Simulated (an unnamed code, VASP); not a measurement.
# YSi2Ni2: VASP beside the unnamed code

Wanted: the spread between two codes on one cell, functional and k mesh. The cell comes out of the VASP series on this material, whose earlier steps may have relaxed, scaled or displaced it; both programs get it as it stands.

Program: the unnamed code. Level of theory: plane waves, with VASP 6.6.1 beside it; relaxation of cell and atoms at LDA and relaxation of cell and atoms at PBE. Results are calculated unless marked as measured.

## Step 1: The structure

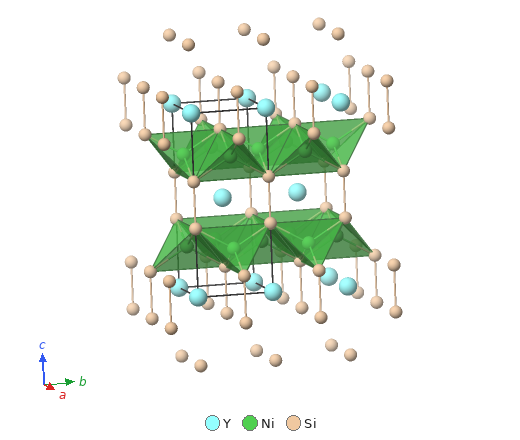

The cell as given, slightly off an axis (yttrium teal, nickel green, silicon light orange). 1×2×1 cells are drawn. This picture shows the conventional cell, with its axes. Some periodic images of atoms are drawn too.

As a file:

```cif
data_structure
_symmetry_space_group_name_H-M 'I4/mmm'
_symmetry_Int_Tables_number 139
_cell_length_a 3.8931
_cell_length_b 3.8931
_cell_length_c 9.3647
_cell_angle_alpha 90.000
_cell_angle_beta 90.000
_cell_angle_gamma 90.000
_cell_volume 141.94
loop_
_atom_site_label
_atom_site_type_symbol
_atom_site_symmetry_multiplicity
_atom_site_Wyckoff_symbol
_atom_site_fract_x
_atom_site_fract_y
_atom_site_fract_z
_atom_site_occupancy
Y1 Y 2 a 0.00000 0.00000 0.00000 1
Ni1 Ni 4 d 0.50000 0.00000 0.25000 1
Si1 Si 4 e 0.50000 0.50000 0.12778 1
```

## Step 2: VASP: relaxation of cell and atoms, LDA

The relaxed volume is the usual yardstick between codes: its relative difference is about their pressure difference at one cell divided by the bulk modulus.

Lines of VASP's logs that name or quote its potential files are left out.

File INCAR:

```
SYSTEM = YSi2Ni2
PREC = Accurate
ENCUT = 450
EDIFF = 1E-06
NELM = 100
ISMEAR = 1
SIGMA = 0.15
LREAL = .FALSE.
ALGO = Normal
GGA = CA
NBANDS = 30
ISPIN = 2
MAGMOM = 0 1 1 0 0
LASPH = .TRUE.
LMAXMIX = 4
LORBIT = 11
LWAVE = .FALSE.
LCHARG = .FALSE.
KPAR = 8
IBRION = 2
NSW = 50
ISIF = 3
EDIFFG = -0.006
```

File POSCAR:

```
YSi2Ni2
1.0
   -1.9465687412      1.9465687412      4.6823267010
    1.9465687412     -1.9465687412      4.6823267010
    1.9465687412      1.9465687412     -4.6823267010
Y Ni Si
1 2 2
Direct
    0.0000000000      0.0000000000      0.0000000000
    0.2500000000      0.7500000000      0.5000000000
    0.7500000000      0.2500000000      0.5000000000
    0.6277812992      0.6277812992      0.0000000000
    0.3722187008      0.3722187008      0.0000000000
```

File KPOINTS:

```
Automatic mesh
0
Gamma
10 10 10
0 0 0
```

Potentials, in the order of the species: Y_sv, Ni and Si (LDA family, release 64).

Run with:

```bash
$ mpirun -np 8 vasp_std
```

Numbers of over 12 decimals in the logs are rounded to 6 here.

Output:

```text
[banner, memory and clock lines left out]
running    8 mpi-ranks, on    1 nodes
 distrk:  each k-point on    1 cores,    8 groups
 distr:  one band on    1 cores,    1 groups

 POSCAR found type information on POSCAR Y NiSi
 POSCAR found :  3 types and       5 ions
|                                                                             |
|           W    W    AA    RRRRR   N    N  II  N    N   GGGG   !!!           |
|           W    W   A  A   R    R  NN   N  II  NN   N  G    G  !!!           |
|           W    W  A    A  R    R  N N  N  II  N N  N  G       !!!           |
|           W WW W  AAAAAA  RRRRR   N  N N  II  N  N N  G  GGG   !            |
|           WW  WW  A    A  R   R   N   NN  II  N   NN  G    G                |
|           W    W  A    A  R    R  N    N  II  N    N   GGGG   !!!           |
|                                                                             |
|     For optimal performance we recommend to set                             |
|       NCORE = 2 up to number-of-cores-per-socket                            |
|     NCORE specifies how many cores store one orbital (NPAR=cpu/NCORE).      |
|     This setting can greatly improve the performance of VASP for DFT.       |
|     The default, NCORE=1 might be grossly inefficient on modern             |
|     multi-core architectures or massively parallel machines. Do your        |
|     Unfortunately you need to use the default for GW and RPA                |
|     calculations (for HF NCORE is supported but not extensively tested      |
|     yet).                                                                   |
|                                                                             |

 LDA part: xc-table for (Slater(with rela. corr.)+CA(PZ))
 , standard interpolation
 POSCAR, INCAR and KPOINTS ok, starting setup
 FFT: planning ... GRIDC
 FFT: planning ... GRID_SOFT
 FFT: planning ... GRID
 WAVECAR not read
 entering main loop
       N       E                     dE             d eps       ncg     rms          rms(c)
DAV:   1     0.227126916290E+03    0.22713E+03   -0.15868E+04 12240   0.130E+03
DAV:   2    -0.241080453697E+02   -0.25123E+03   -0.23981E+03 12594   0.314E+02
DAV:   3    -0.402741549841E+02   -0.16166E+02   -0.15670E+02 14602   0.856E+01
DAV:   4    -0.409751558939E+02   -0.70100E+00   -0.69627E+00 18488   0.152E+01
DAV:   5    -0.409880681022E+02   -0.12912E-01   -0.12907E-01 15074   0.193E+00    0.420E+01
DAV:   6    -0.486219150793E+02   -0.76338E+01   -0.77173E+01 14754   0.136E+02    0.345E+01
DAV:   7    -0.366741580675E+02    0.11948E+02   -0.33433E+01 15668   0.936E+01    0.175E+01
DAV:   8    -0.374330743943E+02   -0.75892E+00   -0.51259E+00 19486   0.203E+01    0.148E+01
DAV:   9    -0.367417648435E+02    0.69131E+00   -0.28610E+00 15672   0.245E+01    0.504E+00
DAV:  10    -0.367907661998E+02   -0.49001E-01   -0.17153E-01 16714   0.418E+00    0.252E+00
DAV:  11    -0.367812822720E+02    0.94839E-02   -0.28764E-02 17228   0.234E+00    0.110E+00
DAV:  12    -0.367808633655E+02    0.41891E-03   -0.46942E-03 16898   0.527E-01    0.582E-01
DAV:  13    -0.367795385350E+02    0.13248E-02   -0.18000E-03 18638   0.562E-01    0.177E-01
DAV:  14    -0.367795709806E+02   -0.32446E-04   -0.32816E-04 17120   0.132E-01    0.101E-01
DAV:  15    -0.367795336680E+02    0.37313E-04   -0.68602E-05 17300   0.121E-01    0.324E-02
DAV:  16    -0.367795359594E+02   -0.22913E-05   -0.86812E-06 15118   0.208E-02    0.266E-02
DAV:  17    -0.367795334072E+02    0.25522E-05   -0.47592E-06 13290   0.305E-02    0.417E-03
DAV:  18    -0.367795334434E+02   -0.36253E-07   -0.70456E-07  8130   0.573E-03
   1 F= -.36779533E+02 E0= -.36779107E+02  d E =-.367795E+02  mag=     0.0002
[... from here on, the cycles between the ionic steps are left out ...]
   2 F= -.36779518E+02 E0= -.36779085E+02  d E =0.157955E-04  mag=     0.0000
   3 F= -.36778658E+02 E0= -.36778207E+02  d E =0.875868E-03  mag=     0.0000
   4 F= -.36779453E+02 E0= -.36779018E+02  d E =0.802328E-04  mag=    -0.0000
   5 F= -.36779495E+02 E0= -.36779062E+02  d E =0.381903E-04  mag=    -0.0000
   6 F= -.36779509E+02 E0= -.36779077E+02  d E =0.243838E-04  mag=    -0.0000
   7 F= -.36779513E+02 E0= -.36779081E+02  d E =0.200718E-04  mag=    -0.0000
   8 F= -.36779549E+02 E0= -.36779119E+02  d E =-.358292E-04  mag=    -0.0000
   9 F= -.36779280E+02 E0= -.36778857E+02  d E =0.233301E-03  mag=     0.0000
  10 F= -.36779527E+02 E0= -.36779099E+02  d E =-.136406E-04  mag=    -0.0000
  11 F= -.36779539E+02 E0= -.36779110E+02  d E =-.256275E-04  mag=    -0.0000
  12 F= -.36779547E+02 E0= -.36779117E+02  d E =-.336096E-04  mag=    -0.0000
  13 F= -.36779549E+02 E0= -.36779119E+02  d E =-.352961E-04  mag=    -0.0000
 curvature:  -0.09 expect dE=-0.425E-05 dE for cont linesearch -0.399E-05
 ZBRENT: bisectioning
 opt :   0.4248  next Energy=   -36.779551 (dE=-0.379E-04)
 bond charge predicted
       N       E                     dE             d eps       ncg     rms          rms(c)
DAV:   1    -0.367795527066E+02   -0.36454E-05   -0.29917E-05 13782   0.685E-02    0.216E-02
DAV:   2    -0.367795627228E+02   -0.10016E-04   -0.77404E-05 14734   0.139E-01    0.326E-02
DAV:   3    -0.367795489961E+02    0.13727E-04   -0.39435E-05 14752   0.102E-01    0.447E-03
DAV:   4    -0.367795488909E+02    0.10512E-06   -0.10599E-06  8528   0.666E-03
  14 F= -.36779549E+02 E0= -.36779119E+02  d E =-.355193E-04  mag=    -0.0000
 curvature:  -0.06 expect dE=-0.445E-06 dE for cont linesearch -0.330E-06
 trial: gam= 0.00000 g(F)=  0.809E-06 g(S)=  0.659E-05 ort =-0.324E-04 (trialstep = 0.400E+00)
 search vector abs. value=  0.739E-05
 reached required accuracy - stopping structural energy minimisation
```

Hardware: 8 MPI ranks of AMD EPYC 7R43 (Zen 3), shared host.

OUTCAR, selected parts (step 2):

```text
ion  position               nearest neighbor table
   1  0.000  0.000  0.000-   4 3.00   5 3.00   4 3.00   5 3.00   4 3.00   5 3.00   5 3.00   4 3.00
                             3 3.04   3 3.04   2 3.04   2 3.04   2 3.04   3 3.04   2 3.04   3 3.04
   2  0.250  0.750  0.500-   5 2.26   4 2.26   5 2.26   4 2.26   3 2.75   3 2.75   3 2.75   3 2.75
                             1 3.04   1 3.04   1 3.04   1 3.04
   3  0.750  0.250  0.500-   5 2.26   4 2.26   5 2.26   4 2.26   2 2.75   2 2.75   2 2.75   2 2.75
                             1 3.04   1 3.04   1 3.04   1 3.04
   4  0.628  0.628  0.000-   2 2.26   3 2.26   2 2.26   3 2.26   5 2.39   1 3.00   1 3.00   1 3.00
                             1 3.00   1 3.49
   5  0.372  0.372  0.000-   2 2.26   3 2.26   2 2.26   3 2.26   4 2.39   1 3.00   1 3.00   1 3.00
                             1 3.00   1 3.49

  LATTYP: Found a body centered tetragonal cell.
 ALAT       =     3.8931374824
 C/A-ratio  =     2.4054258151

 Subroutine GETGRP returns: Found 16 space group operations
 (whereof 16 operations were pure point group operations)

The static configuration has the point symmetry D_4h.

 Found    102 irreducible k-points:

   k-points           NKPTS =    102   k-points in BZ     NKDIM =    102   number of bands    NBANDS=     30

   dimension x,y,z NGX =    40 NGY =   40 NGZ =   40
   dimension x,y,z NGXF=    80 NGYF=   80 NGZF=   80

   ENCUT  =  450.0 eV  33.07 Ry    5.75 a.u.   9.39  9.39  9.39*2*pi/ulx,y,z

   NELECT =      39.0000    total number of electrons

 k-points in reciprocal lattice and weights: Automatic mesh
   0.00000000  0.00000000  0.00000000       0.001
   0.10000000 -0.00000000  0.00000000       0.008
   0.20000000 -0.00000000  0.00000000       0.008
   0.30000000 -0.00000000  0.00000000       0.008
   0.40000000 -0.00000000  0.00000000       0.008
   0.50000000 -0.00000000  0.00000000       0.004
   0.10000000  0.10000000  0.00000000       0.008
   0.20000000  0.10000000  0.00000000       0.016
   0.30000000  0.10000000  0.00000000       0.016
[...]
-0.40000000 -0.40000000  0.40000000       0.002
   0.50000000  0.50000000  0.50000000       0.001

 average (electrostatic) potential at core
       1 -31.4900       2 -83.1413       3 -83.1413       4 -82.1923       5 -82.1923

 E-fermi :   8.2065

 spin component 1
 k-point     1 :       0.0000    0.0000    0.0000
  band No.  band energies     occupation
    ...
     16       6.6507      1.00000
     17       6.8619      1.00000
     18       6.8619      1.00000
     19       7.3084      1.00000
     20       7.6392      1.00000
     21      10.2051     -0.00000
     22      10.2051     -0.00000
     23      11.3352      0.00000
     24      11.9205      0.00000
     25      12.9479      0.00000
    ...

 k-point     2 :       0.1000   -0.0000    0.0000
  band No.  band energies     occupation
    ...
     16       6.6165      1.00000
     17       6.6975      1.00000
     18       6.7638      1.00000
     19       7.5570      1.00000
     20       7.6190      1.00000
     21       9.7303     -0.00000
     22      10.1218     -0.00000
     23      11.9882      0.00000
     24      12.2986      0.00000
     25      12.7029      0.00000
    ...

 k-point     3 :       0.2000   -0.0000    0.0000
  band No.  band energies     occupation
    ...
     16       6.4798      1.00000
     17       6.5044      1.00000
     18       6.8141      1.00000
     19       7.6392      1.00000
     20       7.9834      1.02822
     21       9.1964     -0.00000
     22      10.2123     -0.00000
     23      11.9576      0.00000
     24      13.0350      0.00000
     25      13.3352      0.00000
    ...

 k-point     4 :       0.3000   -0.0000    0.0000
  band No.  band energies     occupation
    ...
     16       6.2893      1.00000
     17       6.3995      1.00000
     18       6.8531      1.00000
     19       8.0178      1.03530
     20       8.1677      0.71083
     21       9.2364     -0.00000
     22      10.6872     -0.00000
     23      11.3928      0.00000
     24      12.8564      0.00000
     25      13.0573      0.00000
    ...

 k-point     5 :       0.4000   -0.0000    0.0000
  band No.  band energies     occupation
    ...
     15       6.0182      1.00000
     16       6.0737      1.00000
     17       6.3591      1.00000
     18       6.7789      1.00000
     19       8.0397      1.03317
     20       8.7811     -0.00000
     21       9.9257     -0.00000
     22      10.6209     -0.00000
     23      11.5801      0.00000
     24      11.8734      0.00000
    ...

 k-point     6 :       0.5000   -0.0000    0.0000
  band No.  band energies     occupation
    ...
     15       5.9261      1.00000
     16       5.9582      1.00000
     17       6.3461      1.00000
     18       6.7428      1.00000
     19       7.9737      1.02529
     20       9.6047     -0.00000
     21       9.8571     -0.00000
     22      10.8439     -0.00000
     23      10.8612     -0.00000
     24      12.2290      0.00000
    ...

  Total       -0.0103207     -0.0103207     -0.0216683      0.0000000      0.0000000      0.0000000
  in kB       -0.2330888     -0.2330888     -0.4893693      0.0000000      0.0000000      0.0000000
  external PRESSURE =      -0.3185156 kB  Pullay stress =       0.0000000 kB

  energy-cutoff  :      450.00
  volume of cell :       70.94
      direct lattice vectors                 reciprocal lattice vectors
    -1.946675866  1.946675866  4.680052200     0.000000000  0.256848101  0.106836415
     1.946675866 -1.946675866  4.680052200     0.256848101  0.000000000  0.106836415
     1.946675866  1.946675866 -4.680052200     0.256848101  0.256848101  0.000000000

 POSITION                                       TOTAL-FORCE (eV/Angst)
 -----------------------------------------------------------------------------------
      0.00000      0.00000      0.00000        -0.000000     -0.000000      0.000000
      1.94668      0.00000      2.34003        -0.000000     -0.000000      0.000000
      0.00000      1.94668      2.34003        -0.000000     -0.000000      0.000000
      0.00000      0.00000      5.87599         0.000000      0.000000      0.002896
      0.00000      0.00000      3.48411        -0.000000     -0.000000     -0.002896
 -----------------------------------------------------------------------------------
    total drift:                               -0.000000     -0.000000     -0.000000

  FREE ENERGIE OF THE ION-ELECTRON SYSTEM (eV)
  ---------------------------------------------------
  free  energy   TOTEN  =       -36.7795488909 eV

  energy  without entropy=      -36.7782586501  energy(sigma->0) =      -36.77911881

 reached required accuracy - stopping structural energy minimisation

 total charge
# of ion       s       p       d       f       tot
--------------------------------------------------
    1        2.180   6.439   1.114   0.047   9.780
    2        0.522   0.615   8.472   0.000   9.609
    3        0.522   0.615   8.472   0.000   9.609
    4        0.760   0.960   0.000   0.000   1.720
    5        0.760   0.960   0.000   0.000   1.720
--------------------------------------------------
tot          4.744   9.589  18.059   0.047  32.439

 magnetization (x)
# of ion       s       p       d       f       tot
--------------------------------------------------
    1       -0.000   0.000   0.000   0.000   0.000
    2        0.000   0.000  -0.000   0.000  -0.000
    3        0.000   0.000  -0.000   0.000  -0.000
    4       -0.000  -0.000   0.000   0.000  -0.000
    5       -0.000  -0.000   0.000   0.000  -0.000
--------------------------------------------------
tot         -0.000   0.000  -0.000   0.000  -0.000

[... 1 further part left out ...]
```

(Part 1 of 3 ends here.)

[Lines on the potential files, build, host, timing and source positions are cut from VASP's logs without a mark.]

[Logs are printed without paths, hosts, clocks, repeated set-up lines and the standing remarks that a program may print on its own settings, such as how far it seeks lower states.]

[Hosts, paths, dates, database ids (printed as entryN), source tags and the programs' standing remarks are cut or masked in the printed files.]
